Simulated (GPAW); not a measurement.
**CsPbF3 (Pm-3m): changed settings of a GW run in GPAW**

A base run on CsPbF3 (Pm-3m), then changed inputs.

Program: GPAW 26.7.0. Level of theory: LDA and many-body steps on it, plane waves. Results are calculated unless marked as measured.

## 1. Set-up

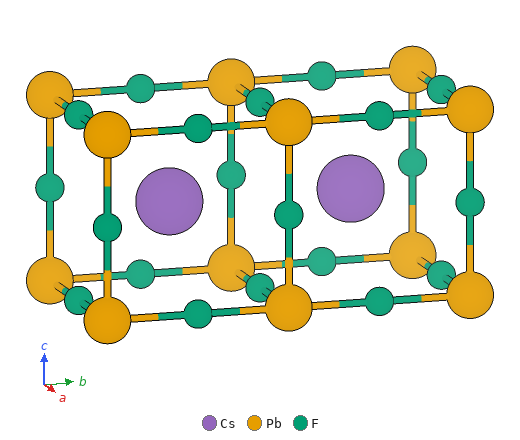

The starting structure, seen slightly off an axis (caesium purple, lead orange, fluorine teal). 1×2×1 cells are drawn. Some periodic images of atoms are drawn too.

Coordinates:

```
Cs Pb F
1.0
     4.77480    0.00000    0.00000
     0.00000    4.77480    0.00000
     0.00000    0.00000    4.77480
Cs Pb F
1 1 3
Direct
  0.50000 0.50000 0.50000
  0.00000 0.00000 0.00000
  0.50000 0.00000 0.00000
  0.00000 0.50000 0.00000
  0.00000 0.00000 0.50000
```

The cell and positions come from the Crystallography Open Database and are kept as given unless a step says otherwise. Spin-orbit coupling is left out unless a step names it.

## 2. Base

This step: GPAW 26.7.0; G0W0 on LDA, plane waves, PAW.

G0W0 replaces the xc potential by the self-energy, built once from these orbitals. Only a window of levels is corrected, while the sums run over the empty bands that the input names.

run.py reads:

```python
import json
import numpy as np
from gpaw.mpi import world
from gpaw.response.g0w0 import G0W0

gw = G0W0('full.gpw',
    filename='gw',
    kpts=[0, 3],
    bands=(20, 24),
    ecut=39,
    nbands=60,
    integrate_gamma='WS',
    ppa=True)
gw.calculate()
res = {mode: {k: v for k, v in r.items() if k != 'sigma_eskwn'}
       for mode, r in gw.all_results.items()}

if world.rank == 0:
    with open('result.json', 'w') as f:
        json.dump(res, f, default=lambda x: x.tolist())
```

Launch:

```console
> mpirun -n 4 gpaw python run.py
```

Numbers of over 12 decimals in the logs are rounded to 6 here.

Output:

```text
Using integrator: PointIntegrator
FrequencyGridDescriptor(from 0.000+0.000j to 0.000+27.211j eV, 2 points)
Nonperiodic BCs:  [False False False]
Using integrator: PointIntegrator
FrequencyGridDescriptor(from 0.000+0.000j to 0.000+27.211j eV, 2 points)
Nonperiodic BCs:  [False False False]
  ___  _ _ _
 |   || | | |
 | | || | | |
 |__ ||_____|
 |___|

BZ k-points: Symmetries present (total): 48

  [... matrices ...]
8 k-points: 2 x 2 x 2 Monkhorst-Pack grid + [1/4,1/4,1/4]
4 k-points in the irreducible part of the Brillouin zone
       k-points in crystal coordinates                weights
   0:     0.00000000    0.00000000    0.00000000          1/8
   1:     0.50000000    0.00000000    0.00000000          3/8
   2:     0.50000000    0.50000000    0.00000000          3/8
   3:     0.50000000    0.50000000    0.50000000          1/8

Distributing spins, k-points and bands (1 x 2 x 4) over 4 processes
Number of blocks: 1

Quasi particle states:
k-points (IBZ indices): [0, 3]
Band range: (20, 24)
  [... matrices ...]
Computational parameters:
Plane wave cut-off: 39 eV
Number of bands: 60
Coulomb cutoff: None
Broadening: 0.1 eV

fxc modes: GW
Kernel: RPA
Using Godby-Needs plasmon-pole approximation:
  Fitting energy: i*E0, E0 = 1.000 Hartree
Summing all q:

Calculating screened Coulomb potential
No Coulomb truncation
FrequencyGridDescriptor(from 0.000+0.000j to 0.000+27.211j eV, 2 points)
Removing empty qpoint cache files...

Calculating chi0 body with:
    Ground state adapter containing:
    Number of spins: 1
    Number of kpoints: 8
    Number of irreducible kpoints: 4
    Number of completely occupied states: 22
    Number of partially occupied states: 22
    Occupied states memory: 6.607452 M / cpu

    Linear response parametrization:
    q_c: [0.0, 0.0, 0.0]
    Number of frequency points: 2
    Planewave cutoff: 39.0
    Number of bands: 60
    Number of planewaves: 57
    Broadening (eta): 1e-06
    comm.size: 4
    kncomm.size: 4
    blockcomm.size: 1

    Memory estimate of potentially large arrays:
        chi0_wGG: 0.099152 M / cpu
Integrating chi0 body.

Symmetries of q_c:
    Direct symmetries (Uq -> q): 48
    Indirect symmetries (TUq -> q): 0
In total 48 allowed symmetries.

  [... matrices ...]
4 groups of equivalent kpoints. 50.0% reduction.

Integral kind: response function
Integrating chi0 head and wings.

Symmetries of q_c:
    Direct symmetries (Uq -> q): 48
    Indirect symmetries (TUq -> q): 0
In total 48 allowed symmetries.

  [... matrices ...]
4 groups of equivalent kpoints. 50.0% reduction.

Integral kind: response function wings

Calculating chi0 body with:
    Ground state adapter containing:
    Number of spins: 1
    Number of kpoints: 8
    Number of irreducible kpoints: 4
    Number of completely occupied states: 22
    Number of partially occupied states: 22
    Occupied states memory: 6.607452 M / cpu

    Linear response parametrization:
[... the further q-points ...]

Results:
f:      Occupation numbers
eps:     KS-eigenvalues [eV]
vxc:     KS vxc [eV]
exx:     Exact exchange [eV]
sigma:   Self-energies [eV]
dsigma:  Self-energy derivatives
Z:       Renormalization factors
qp:      QP-energies [eV]

k-point 0 (0): (0.000, 0.000, 0.000)                GW
band       f     eps     vxc     exx   sigma  dsigma       Z      qp
                                                                   GW
  20   1.000   0.255 -22.963 -30.298   5.363  -0.305   0.766  -1.255
  21   1.000   0.255 -22.963 -30.298   5.365  -0.305   0.766  -1.255
  22   0.000   8.176  -9.773  -4.852  -3.137  -0.164   0.859   9.707
  23   0.000   8.387  -8.750  -4.052  -2.974  -0.163   0.860   9.869

k-point 1 (3): (0.500, 0.500, 0.500)                GW
band       f     eps     vxc     exx   sigma  dsigma       Z      qp
                                                                   GW
  20   1.000   0.419 -23.268 -30.767   5.440  -0.306   0.765  -1.156
  21   1.000   4.044 -24.256 -27.890   3.137  -0.236   0.809   3.642
  22   0.000   6.437 -11.834  -7.075  -2.760  -0.176   0.850   8.136
  23   0.000   6.437 -11.834  -7.075  -2.761  -0.176   0.850   8.135
```

Wall time 8.3 s (4 MPI ranks of Arm Neoverse V1, shared host); peak memory 1.4 GiB; 33 s of CPU time.

Numbers from this step:

* G0W0 gap on the points computed: 4.494 eV
* least direct G0W0 gap on the computed points: 4.494 eV
* Z at the valence top: 0.8089
* Z at the conduction bottom: 0.8504
* starting gap on the mesh: 2.393 eV
* k of the valence top: 0.5, 0.5, 0.5
* k of the conduction bottom: 0.5, 0.5, 0.5

The gap on the mesh goes from 2.39 eV to 4.49 eV, a correction of +2.10 eV.

## 3. Unknown kernel

This step: G0W0 with a vertex from the B3LYP kernel on LDA, plane waves, PAW.

run.py, as its differences from that of step 2:

```diff
@@ -9,6 +9,7 @@
     bands=(20, 24),
-    ecut=39,
-    nbands=60,
+    ecut=52,
+    nbands=92,
     integrate_gamma='WS',
-    ppa=True)
+    ppa=True,
+    xc='B3LYP')
 gw.calculate()
```

Launch:

```console
> mpirun -n 4 gpaw python run.py
```

Output:

```text
Using integrator: PointIntegrator
FrequencyGridDescriptor(from 0.000+0.000j to 0.000+27.211j eV, 2 points)
Nonperiodic BCs:  [False False False]
Using integrator: PointIntegrator
FrequencyGridDescriptor(from 0.000+0.000j to 0.000+27.211j eV, 2 points)
Nonperiodic BCs:  [False False False]

--- the script ended with ---
AttributeError: 'XCFlags' object has no attribute 'xc'
```

Run time: 13 s. Hardware: 4 MPI ranks; peak memory 0.58 GiB.

The run stopped with an error after 13 s.

The program's words: AttributeError: 'XCFlags' object has no attribute 'xc'

The fault put into this input: unknown kernel.

## 4. The runs together

Times are wall times on 4 MPI ranks of Arm Neoverse V1, shared host, good to a factor of about two.

| run | mesh | bands | screening cutoff (eV) | DFT gap (eV) | gap on the mesh (eV) | direct (eV) | time |
| --- | --- | --- | --- | --- | --- | --- | --- |
| base | 2×2×2 | 60 | 39 | 2.393 | 4.494 | 4.494 | 8.3 s |

## 5. Results

| Quantity | Value |
| --- | --- |
| base | 4.494 eV |
| known limits | not at the basis limit; no spin-orbit coupling; coarse k mesh |

Bands and cutoff are finite, so the gap is not at the basis limit. The miss can reach some tenths of an eV and take either sign; the mesh is an error of its own. These stock PAW sets were not made for GW. In the G0W0 run levels were corrected at 2 k points alone, so a gap called «on the mesh» is the least over those, and an edge elsewhere would be missed. The 2×2×2 mesh is coarse for this cell, which bears on the long-range parts of exchange and screening. Mesh or cutoff lie under what a gap needs, so these runs test behaviour and cost; their gaps are not to be quoted. Where an edge is built on 6p states of lead, bismuth or thallium, scalar-relativistic gaps usually stand too wide, by a few tenths to over one eV. This is the ideal cubic cell; many perovskites, halides above all, are cubic only on average, and local tilts or off-centring can widen the gap. The many-body steps are scalar-relativistic: spin-orbit coupling is not in them.

[Paths, hosts, dates, memory and timing lines, banners, echoed tables and standing remarks are left out of the program output.]

[Logs are printed without paths, hosts, clocks, repeated set-up lines and the standing remarks that a program may print on its own settings, such as how far it seeks lower states.]

[Runs of the session that timed out or met a known fault of the program may be left out.]

[Hosts, paths, dates, database ids (printed as entryN), source tags and the programs' standing remarks are cut or masked in the printed files.]
